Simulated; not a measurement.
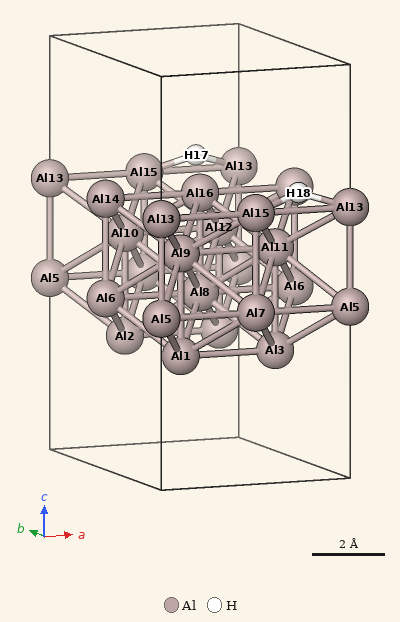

The input geometry (ball-and-stick view of the cell of the calculation, with the vacuum cut short, seen slightly off an axis; atoms are numbered from 1 in the order of the input). An atom can appear more than once, as a periodic image.

**Al$_{8}$H: single-point calculation**

Al$_{8}$H (slab, 18 atoms in the cell), computed with DFT PBE, scalar-relativistic, plane waves, PAW, PAW set soft_1, no spin polarisation.

The structure derives from an entry of the Crystallography Open Database. Figures and captions count atoms from 1; the log counts them from 0 in places.

**The input**
```yaml
crystal:
  lattice:
    - [5.7135165837, 0.0, 0.0]
    - [0.0, 8.0801326415, 0.0]
    - [0.0, 0.0, 22.2432786975]
  atoms:
    - { symbol: Al, position: [0.25, 0.25, 0.179829604] }
    - { symbol: Al, position: [0.25, 0.75, 0.179829604] }
    - { symbol: Al, position: [0.75, 0.25, 0.179829604] }
    - { symbol: Al, position: [0.75, 0.75, 0.179829604] }
    - { symbol: Al, position: [0.0, 0.0, 0.2440458181] }
    - { symbol: Al, position: [0.0, 0.5, 0.2440458181] }
    - { symbol: Al, position: [0.5, 0.0, 0.2440458181] }
    - { symbol: Al, position: [0.5, 0.5, 0.2440458181] }
    - { symbol: Al, position: [0.25, 0.25, 0.3102598702] }
    - { symbol: Al, position: [0.25, 0.75, 0.3102598702] }
    - { symbol: Al, position: [0.75, 0.25, 0.3102598702] }
    - { symbol: Al, position: [0.75, 0.75, 0.3102598702] }
    - { symbol: Al, position: [0.0, 0.0, 0.370596386] }
    - { symbol: Al, position: [0.0, 0.5, 0.370596386] }
    - { symbol: Al, position: [0.5, 0.0, 0.370596386] }
    - { symbol: Al, position: [0.5, 0.5, 0.370596386] }
    - { symbol: H, position: [0.75, -0.040222112, 0.3908272164] }
    - { symbol: H, position: [0.75, 0.040222112, 0.3908272164] }
basis:
  ecutwfc: 420
kpoints:
  mp_grid: { grid: [5, 4, 1] }
hamiltonian:
  xc: pbe
  pseudopotentials: { kind: paw, paw: { folder: soft_1 } }
scf:
  occupations: { method: gaussian, width: 0.1 }
output:
  forces: true
  eigenvalues: true
  write_density: true
  write_potential: true
  elf: true
  volumetric_format: npy
efield:
  axis: 3
  dipole_correction: true
  ramp_width: 0.04
```

Launch command:
```bash
dft run input.yaml --threads 1 --pin off --max-ram 3072MiB --backend cpu --events-out ev --progress --plain --runs-dir out
```

**The program's output**
```
Engine: dft, aarch64-unknown-linux-gnu
Pseudopotentials: kind: paw
Pseudopotential: Al, paw, valence charge 3, recommended cutoff 420 eV (normal), [file]
Pseudopotential: H, paw, valence charge 1, recommended cutoff 420 eV (normal), [file]
Functional definition: PBE
  parameter kappa = 0.804
  parameter beta = 0.06672455060314922
  exchange = pbe_x(kappa = kappa, mu = beta*pi^2/3)
  correlation = pbe_c(beta = beta)
Crystal: 18 atoms, lattice volume = 1026.883 Å³
Basis set: ecut = 420 eV, 20155 PW (Γ), exchange–correlation on 80×120×300 points (8 copies of the dense FFT grid, shifted against one another)
Bands: 43, of which v1, the nominal top of the filled ones, is band 25 counted from 1 (24 counted from 0)
Symmetry: 4 space group operations
Space group: Pmm2 (ITA 25), of the structure as read, at distance tolerance 1.0e-4 Å
k-points: 9 of 20
Non-local potential: Al, projectors of the file, l = 0: 2, l = 1: 2, l = 2: 1
Non-local potential: H, projectors of the file, l = 0: 2, l = 1: 1
PAW form: soft (Blöchl's): semilocal exchange-correlation on the pseudo side does not see the compensation charge
PAW one-centre angular grid: Al, 110 points (default); XC on 64 Gauss nodes
PAW one-centre angular grid: H, 110 points (default); XC on 64 Gauss nodes
Initial density: superposition of atomic densities (neutral atoms: chi_scale 0, normalization atom)
Initial wavefunctions: pseudopotential atomic-orbital guess
Functional: x = pbe(κ = 0.804, μ = 0.2195149727645171), c = pbe(β = 0.06672455060314922)
SCF iter   1: F=—  HF=-8625.654357 eV  |F-HF|=—  |Δ(HF+E_count)|=         —  Δρ=2.33e-2  dr2=1.85e1  ethr=3.10e-3  p=-0.000 e·Å  D=-5.00e-8 V/Å  ΔV_dip=0.00 eV  dr2_dipole=2.04e-1  V_vac-E_F(+/−)=6.27/6.27 eV  ⟨swp⟩=9.4  Hψ=2486  notcnv=0  defer=3
efield: sawtooth ramp at fractional position 0.7653 (placed from the atoms, in the widest stretch of the axis that holds none; the zero of the levels goes with the place), width 0.0400; the density the first Hamiltonian is built on has a dipole p = -0.000 e·Å; the dipole correction subtracts the counter field D = -5.00e-8 V/Å, which shifts the + side's vacuum level by +0.00 eV against the − side's; the planar-averaged density in the ramp window peaks in size at 1.7e-7 e/Å³
preconditioner: auto → LDOS  [metal: Δε(μ)=0.109 eV  Ē_g=6.208 eV  σ=0.100 eV  W_gap=0.50  n_scr=84 (ndim 8)  ℏωp=8.0 eV  f_vac=0.566  D(μ)=7.67/eV (n_scr^D=28)  β→1.0]
SCF iter   2: F=—  HF=-8621.833014 eV  |F-HF|=—  |Δ(HF+E_count)|=    3.82e0  Δρ=9.26e-3  dr2=3.10e0  ethr=3.10e-3  p=-0.056 e·Å  D=-9.95e-3 V/Å  ΔV_dip=0.22 eV  dr2_dipole=2.70e-1  V_vac-E_F(+/−)=3.81/3.58 eV  ⟨swp⟩=3.9  Hψ=1044  notcnv=0  defer=81
SCF iter   3: F=—  HF=-8621.670051 eV  |F-HF|=—  |Δ(HF+E_count)|=   1.63e-1  Δρ=1.90e-3  dr2=2.31e-1  ethr=3.10e-3  p=0.052 e·Å  D=9.20e-3 V/Å  ΔV_dip=-0.20 eV  dr2_dipole=2.03e-2  V_vac-E_F(+/−)=4.11/4.31 eV  ⟨swp⟩=3.1  Hψ=738  notcnv=0  defer=81
SCF iter   4: F=—  HF=-8621.646879 eV  |F-HF|=—  |Δ(HF+E_count)|=   2.32e-2  Δρ=5.01e-4  dr2=1.16e-2  ethr=4.61e-4  p=0.032 e·Å  D=5.61e-3 V/Å  ΔV_dip=-0.12 eV  dr2_dipole=3.29e-4  V_vac-E_F(+/−)=3.98/4.10 eV  ⟨swp⟩=2.8  Hψ=633  notcnv=0  defer=83
SCF iter   5: F=—  HF=-8621.645709 eV  |F-HF|=—  |Δ(HF+E_count)|=   1.17e-3  Δρ=1.85e-4  dr2=1.01e-3  ethr=2.31e-5  p=0.032 e·Å  D=5.60e-3 V/Å  ΔV_dip=-0.12 eV  dr2_dipole=4.99e-6  V_vac-E_F(+/−)=3.93/4.06 eV  ⟨swp⟩=2.2  Hψ=523  notcnv=0  defer=83
SCF iter   6: F=—  HF=-8621.645792 eV  |F-HF|=—  |Δ(HF+E_count)|=   8.29e-5  Δρ=4.66e-5  dr2=5.13e-5  ethr=2.02e-6  p=0.032 e·Å  D=5.65e-3 V/Å  ΔV_dip=-0.13 eV  dr2_dipole=2.44e-7  V_vac-E_F(+/−)=3.92/4.05 eV  ⟨swp⟩=2.0  Hψ=503  notcnv=0  defer=83
SCF iter   7: F=—  HF=-8621.645614 eV  |F-HF|=—  |Δ(HF+E_count)|=   1.78e-4  Δρ=1.56e-5  dr2=5.88e-6  ethr=1.03e-7  p=0.033 e·Å  D=5.74e-3 V/Å  ΔV_dip=-0.13 eV  dr2_dipole=7.03e-8  V_vac-E_F(+/−)=3.92/4.05 eV  ⟨swp⟩=2.3  Hψ=666  notcnv=0  defer=84
SCF iter   8: F=—  HF=-8621.645618 eV  |F-HF|=—  |Δ(HF+E_count)|=   4.30e-6  Δρ=4.35e-6  dr2=5.25e-7  ethr=1.18e-8  p=0.033 e·Å  D=5.76e-3 V/Å  ΔV_dip=-0.13 eV  dr2_dipole=6.11e-9  V_vac-E_F(+/−)=3.92/4.04 eV  ⟨swp⟩=2.4  Hψ=537  notcnv=0  defer=84
SCF iter   9: F=-8621.645619 eV  HF=-8621.645619 eV  |F-HF|=1.29e-7  |Δ(HF+E_count)|=   5.12e-7  Δρ=1.11e-6  dr2=2.41e-8  ethr=2.00e-10  p=0.033 e·Å  D=5.77e-3 V/Å  ΔV_dip=-0.13 eV  dr2_dipole=1.13e-9  V_vac-E_F(+/−)=3.92/4.04 eV  ⟨swp⟩=36.8  Hψ=4574  notcnv=0
SCF 1 converged in 9 iterations: F = -8621.645619 eV  dr2 = 2.41e-8
  greatest PAW one-centre occupation: 0.495 electrons in one spin orbital (limit 2), on the Al atom at site 14 (counted from 0), in its partial waves of l = 0
WARN: The input density's exchange-correlation potential varies sharply where the density is thin. Do not read a vacuum level from v_tot or v_xc, or from such a field of the output density. On a cell that repeats whose density bears no net charge and no dipole along the vacuum's axis use v_es (v_loc + v_h of the components); under efield.dipole_correction with no amplitude use v_es + v_field, which holds any external_charges[].barrier, or the levels of the report's work_function block, which leave it out; under a non-zero efield.amplitude the vacuum is tilted and has no level; on a cell that repeats and bears such a dipole with no correction it is tilted too, and efield.dipole_correction with no amplitude gives each side of its ramp a level where efield: is served; in a cell that repeats whose density bears a net charge (total_charge, or a fill off its count) it is curved and has none; of a slab under crystal.periodic whose density bears no net charge use v_es, which has a level on each side, short of where the two are joined; of another it falls or rises all the way out and has none; of a slab beside external_charges read slab_vacuum_level instead, which it has where they leave it neutral. The grid or the basis barely resolves most such structure, and the values can differ between equally converged runs; as a rule a tighter scf.convergence.dr2_threshold does not remove it. Where the density itself ripples (under the LDA too) a higher basis.ecutwfc lessens it. The files hold the spikes' plane waves up to the density's cutoff. Files: v_tot and the like, and their columns of v_z.tsv (output.write_potential); v_xc and the like, and their columns of v_comp_z.tsv (output.write_potential_components); where files of the output density stand in their place, no point of their own thin density is over the threshold below, and this is of outcome.potential() and, of a run that writes arrays (npy), the arrays of these names. Measured: with its Gaussian average of σ = 0.25 Å subtracted twice, the exchange-correlation potential is over 0.1 eV at 125 of the grid points where the equally averaged density (valence and model cores) is under 1e-3 e/Å³, and 0.148 eV at the most among them, at an averaged density of 1.1e-7 e/Å³. See output.write_potential in the manual, Limitations
SCF converged after 9 iterations
Free energy (F): -8621.645619 eV
Harris-Foulkes:  -8621.645619 eV  (|F-HF|=1.29e-7)
Internal energy: -8621.611776 eV  (E = F + TS)
E sigma→0 (E₀):  -8621.628698 eV
Entropy (-TS):   -0.033843 eV (-1.880 meV/atom)
Fermi energy:    -0.813571 eV
Dipole field:    D = 0.005747 V/Å  (p = 0.032616 e·Å, saw-weighted, corrected)
Work function:   Φ+ = 3.9167 eV   Φ− = 4.0446 eV
Levels:          The Fermi level and band energies are counted from a zero that moves with the ramp; work functions are not
--- Per-component energies (eV) ---
  E_band       = -257.647673
  E_kinetic    = 372.548638
  E_local      = -9618.347609  (includes V_loc(G=0)·N_el)
  E_nonlocal   = 166.175295
  E_hartree    = 4676.474995
  E_xc         = -608.300572
  E_vxc        = -472.569532  (∫ρ·V_xc dr)
  E_paw        = -7512.324785  (= ΣΔE_a)
  E_vpaw       = -58.430142  (= ΣTr[D̂ρ^β])
  E_aug_tail   = -0.002806  (compensation charges beyond the density's cutoff)
  E_efield     = 0.000094  (sawtooth field / dipole correction)
  E_vefield    = 0.029333  (∫n·V_field dr)
  E_ewald      = 3902.164973
  E_smearing   = -0.033843  (= −TS)
  E_closure    = 0.000000  (closes the sum)
  Σ components = -8621.645619   (vs F -8621.645619, Δ=0.00e0)
--- Forces (eV/Å), atoms counted from 1 ---
  atom   1  Al    -0.00000000     0.02327223     0.24193296
  atom   2  Al    -0.00000000    -0.02327223     0.24193296
  atom   3  Al    -0.00000000    -0.00327747     0.25168955
  atom   4  Al    -0.00000000     0.00327747     0.25168955
  atom   5  Al     0.08487769     0.00000000    -0.15140435
  atom   6  Al     0.14293192     0.00000000    -0.23748775
  atom   7  Al    -0.08487769    -0.00000000    -0.15140435
  atom   8  Al    -0.14293192    -0.00000000    -0.23748775
  atom   9  Al    -0.00000000     0.13374654    -0.06867683
  atom  10  Al     0.00000000    -0.13374654    -0.06867683
  atom  11  Al     0.00000000    -0.01089592     0.07482085
  atom  12  Al    -0.00000000     0.01089592     0.07482085
  atom  13  Al     5.76168611    -0.00000000    -2.03354432
  atom  14  Al    -0.03012257     0.00000000    -0.00426569
  atom  15  Al    -5.76168611     0.00000000    -2.03354432
  atom  16  Al     0.03012257    -0.00000000    -0.00426569
  atom  17  H      0.00000000    -9.54991351     1.92696359
  atom  18  H     -0.00000000     9.54991351     1.92696359
  max |Σ_I F_I| component: 5.60e-5 eV/Å
--- Band table (eV; the first three rows and the last of 9) ---
  k-point 0: bands = ["-15.7119", "-10.8971", "-8.8004", "-8.7767", "-8.2480", "-6.6639", "-6.5542", "-6.5342", "-6.0558", "-5.0658", "-4.5715", "-4.4976", "-4.4971", "-4.2947", "-4.2270", "-3.8749", "-3.4102", "-2.9535", "-2.8559", "-2.4649", "-2.3928", "-1.9006", "-1.7976", "-1.4259", "-1.3483", "-1.1480", "-0.8621", "-0.2340", "0.1601", "0.4311", "0.5514", "0.7014", "0.8408", "1.1385", "1.2077", "1.2309", "1.3208", "1.8022", "2.0174", "2.3559", "2.6529", "2.8344", "2.8906"]
  k-point 1: bands = ["-15.7115", "-10.7687", "-9.6864", "-8.2618", "-7.5402", "-7.1331", "-6.5290", "-6.3762", "-5.4478", "-5.4168", "-5.2981", "-4.8073", "-4.3772", "-4.1403", "-4.0044", "-3.6764", "-3.4805", "-3.1097", "-2.8785", "-2.8668", "-2.2250", "-2.0955", "-1.5680", "-1.3180", "-0.9819", "-0.8424", "-0.4910", "-0.1444", "-0.1091", "0.1296", "0.1997", "0.3158", "0.5182", "0.8786", "1.0724", "1.4391", "1.7181", "2.0529", "2.1617", "2.1836", "2.3482", "2.4469", "2.7036"]
  k-point 2: bands = ["-15.7111", "-10.4687", "-10.2508", "-8.0785", "-7.5872", "-6.1700", "-6.1269", "-6.0721", "-6.0277", "-6.0173", "-5.9256", "-4.9543", "-4.4639", "-3.8497", "-3.8314", "-3.6767", "-3.6239", "-3.3998", "-2.9308", "-1.9951", "-1.8187", "-1.7888", "-1.7785", "-1.7069", "-1.3801", "-1.1112", "-0.5852", "-0.5485", "-0.4074", "0.2679", "0.6354", "0.6424", "0.8098", "0.8429", "0.8972", "1.1981", "1.2658", "2.0113", "2.3306", "2.3610", "2.5872", "2.6068", "3.0322"]
  k-point 8: bands = ["-15.6938", "-9.7518", "-9.6134", "-8.8599", "-8.7468", "-7.3683", "-7.0960", "-6.4875", "-6.0600", "-5.4341", "-5.2959", "-4.5592", "-4.4679", "-4.2501", "-3.9420", "-3.3871", "-3.0938", "-2.7474", "-2.5063", "-2.1018", "-1.9273", "-1.8963", "-1.8639", "-1.3391", "-0.8646", "-0.3804", "-0.2174", "0.2481", "0.4036", "0.4941", "0.7844", "0.8478", "1.3623", "1.4574", "1.5233", "1.7736", "2.0430", "2.2435", "2.3805", "2.6557", "2.8316", "2.8929", "3.0914"]
```

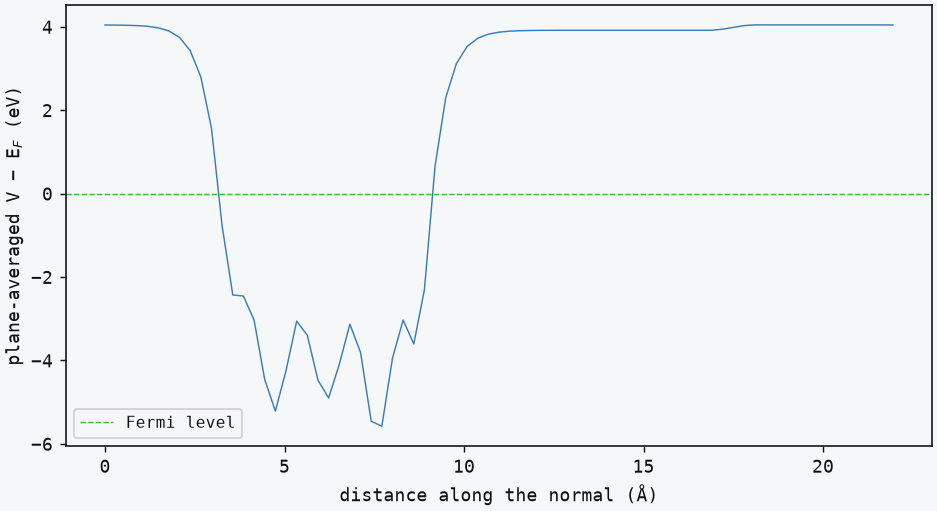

Plane average of the electrostatic potential energy of an electron across the cell, from the Fermi level. The vacuum level lies 3.92 eV above the Fermi level on the upper side and 4.04 eV on the lower.

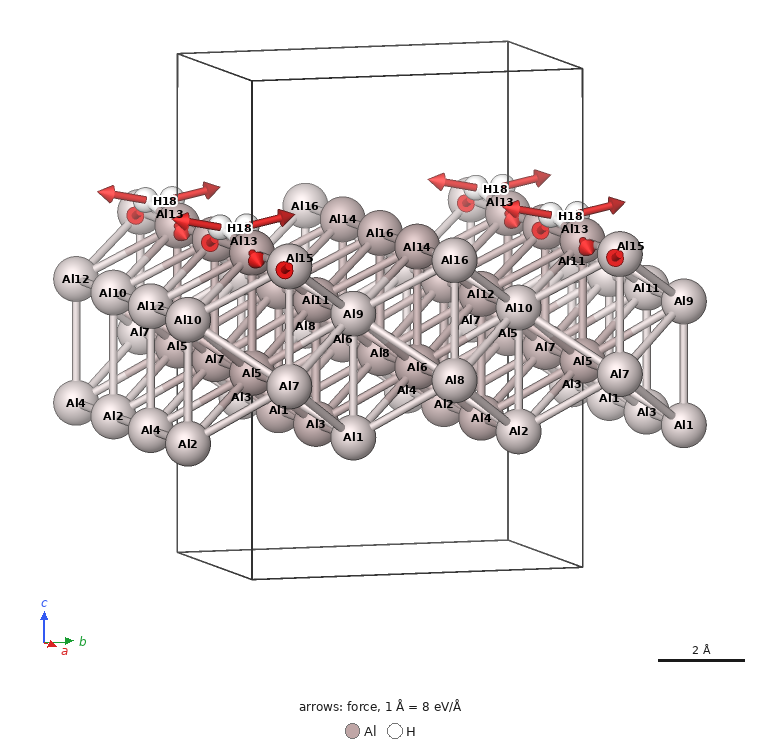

Forces on the atoms as red arrows (ball-and-stick view of the cell of the calculation, with the vacuum cut short, seen slightly off an axis; neighbours outside the cell are drawn fainter; atoms are numbered from 1 in the order of the input); the smallest are left out. The largest act on H17, H18 (9.74 eV/Å); Al13, Al15 (6.11 eV/Å). The geometry is not a stationary point of this energy.

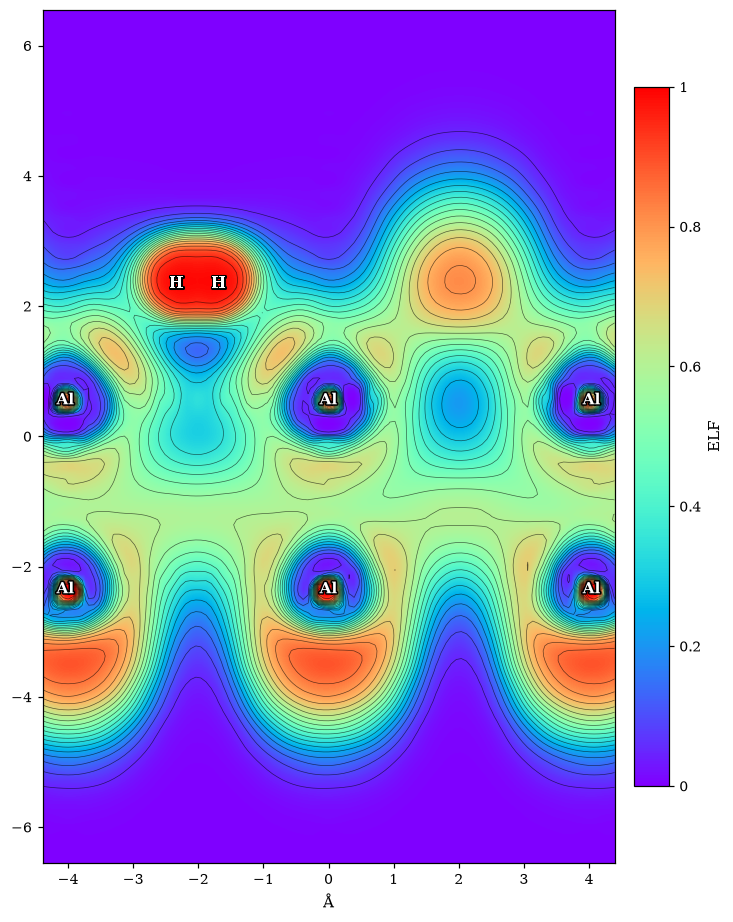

ELF on the (100) plane of the calculation cell, a cut from vacuum to vacuum. Atoms in the plane: Al and H. H–H (0.65 Å): the ELF is about 1 at the midpoint; a covalent bond by its length. Al–Al (2.90 Å): the ELF is about 0.60 at the midpoint (no localised pair between them). In a PAW calculation such maps are meaningful between the atoms, not at the nuclei.

**Key numbers**

```tsv
quantity	value
outcome	converged
electrons treated	50
free energy	−8621.6456 eV
work function, top face	3.92 eV
work function, bottom face	4.04 eV
Fermi energy	−0.814 eV
gap on the k-point mesh	none (metallic)
work function (upper face)	3.92 eV
largest force (length of the vector)	9.742 eV/Å
hardware	1 thread of Arm Neoverse V2, 24 GiB of memory available, shared host
wall time	52 s
peak memory	0.94 GiB
```

**Remarks**

Warnings of the run: the exchange-correlation potential is rough where the density is thin.
